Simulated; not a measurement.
# V_O in MgO: formation energy and charge states

An O vacancy (V_O) in MgO (Fm3̄m), in a supercell of 64 atoms. The total energies were computed with r²SCAN. Formation energies are given with chemical potentials of the pure elements. For O this is the O-rich limit, where the defect costs the most; under Mg-rich conditions every energy is 5.92 eV lower. The solid line is the lowest formation energy, dotted lines continue each charge state, and the slope is the charge.

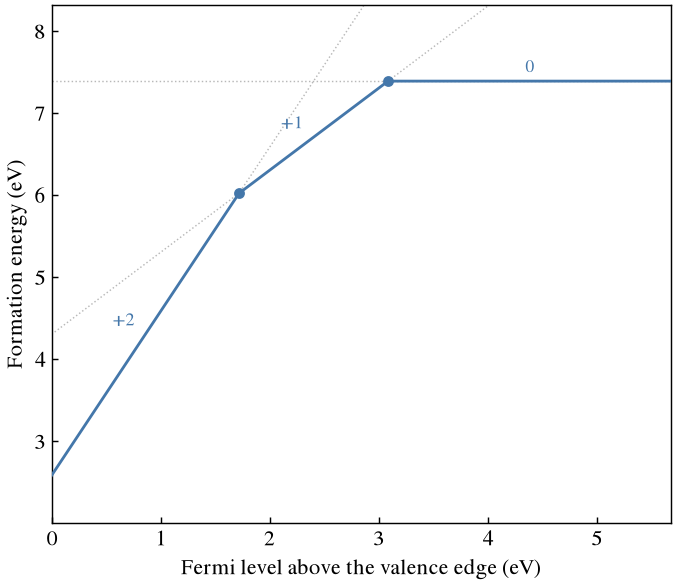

## Read from the plot

1. Which charge state is the lowest with the Fermi level 4.5 eV above the valence edge, and what does the defect cost there?
2. Where is the level ε(+2/+1)?
3. Does it act as a donor or an acceptor when the Fermi level is in the middle of the gap?

## Answers

1. 0, at 7.38 eV.
2. 1.72 eV above the valence edge, which is 3.96 eV below the conduction edge.
3. As a donor: it is positively charged.

Charge states from +2 to −1 were run. In charge state −1 carriers would sit in a band of the host, so it is left out. The corrections for finite cell size reach 0.57 eV. The gap is 5.68 eV in r²SCAN, as a rule still less than the measured one.

Measured cost of this study's runs, whether or not they are used above, all on 4 threads of Arm Neoverse V2, shared host:

| run | level | formula | atoms | charge | k-mesh | cutoff | runs | wall time |
| --- | --- | --- | --- | --- | --- | --- | --- | --- |
| relaxation of atoms | r2SCAN, spin-polarised | Mg32O31 | 63 | -1 | 1×1×1 | 500 eV | 1 | 3.5 min |
| relaxation of atoms | r2SCAN | Mg32O31 | 63 | 0 | 1×1×1 | 500 eV | 1 | 60 s |
| relaxation of atoms | r2SCAN, spin-polarised | Mg32O31 | 63 | +1 | 1×1×1 | 500 eV | 1 | 2.1 min |
| relaxation of atoms | r2SCAN | Mg32O31 | 63 | +2 | 1×1×1 | 500 eV | 1 | 71 s |
| SCF and bands | r2SCAN | MgO | 8 | 0 | 2×2×2 | 500 eV | 1 | 3.8 s |
| SCF and fields at the nuclei, from a saved state | r2SCAN, spin-polarised | Mg32O31 | 63 | -1 | 2×2×2 | 500 eV | 1 | 3.8 min |
| SCF, from a saved state | r2SCAN | Mg32O31 | 63 | 0 | 2×2×2 | 500 eV | 4 | 71 to 74 s each |
| SCF and fields at the nuclei, from a saved state | r2SCAN, spin-polarised | Mg32O31 | 63 | +1 | 2×2×2 | 500 eV | 1 | 3 min |
| SCF, from a saved state | r2SCAN | Mg32O31 | 63 | +2 | 2×2×2 | 500 eV | 1 | 74 s |
| SCF and bands | r2SCAN | MgO | 8 | 0 | 4×4×4 | 500 eV | 1 | 2.4 s |
| place-levels (post-processing) | r2SCAN | Mg32O31 | 63 | 0 | – | – | 1 | 0.41 s |

Each time is that of one step. Some steps read the files of earlier runs, which need not all be listed here.
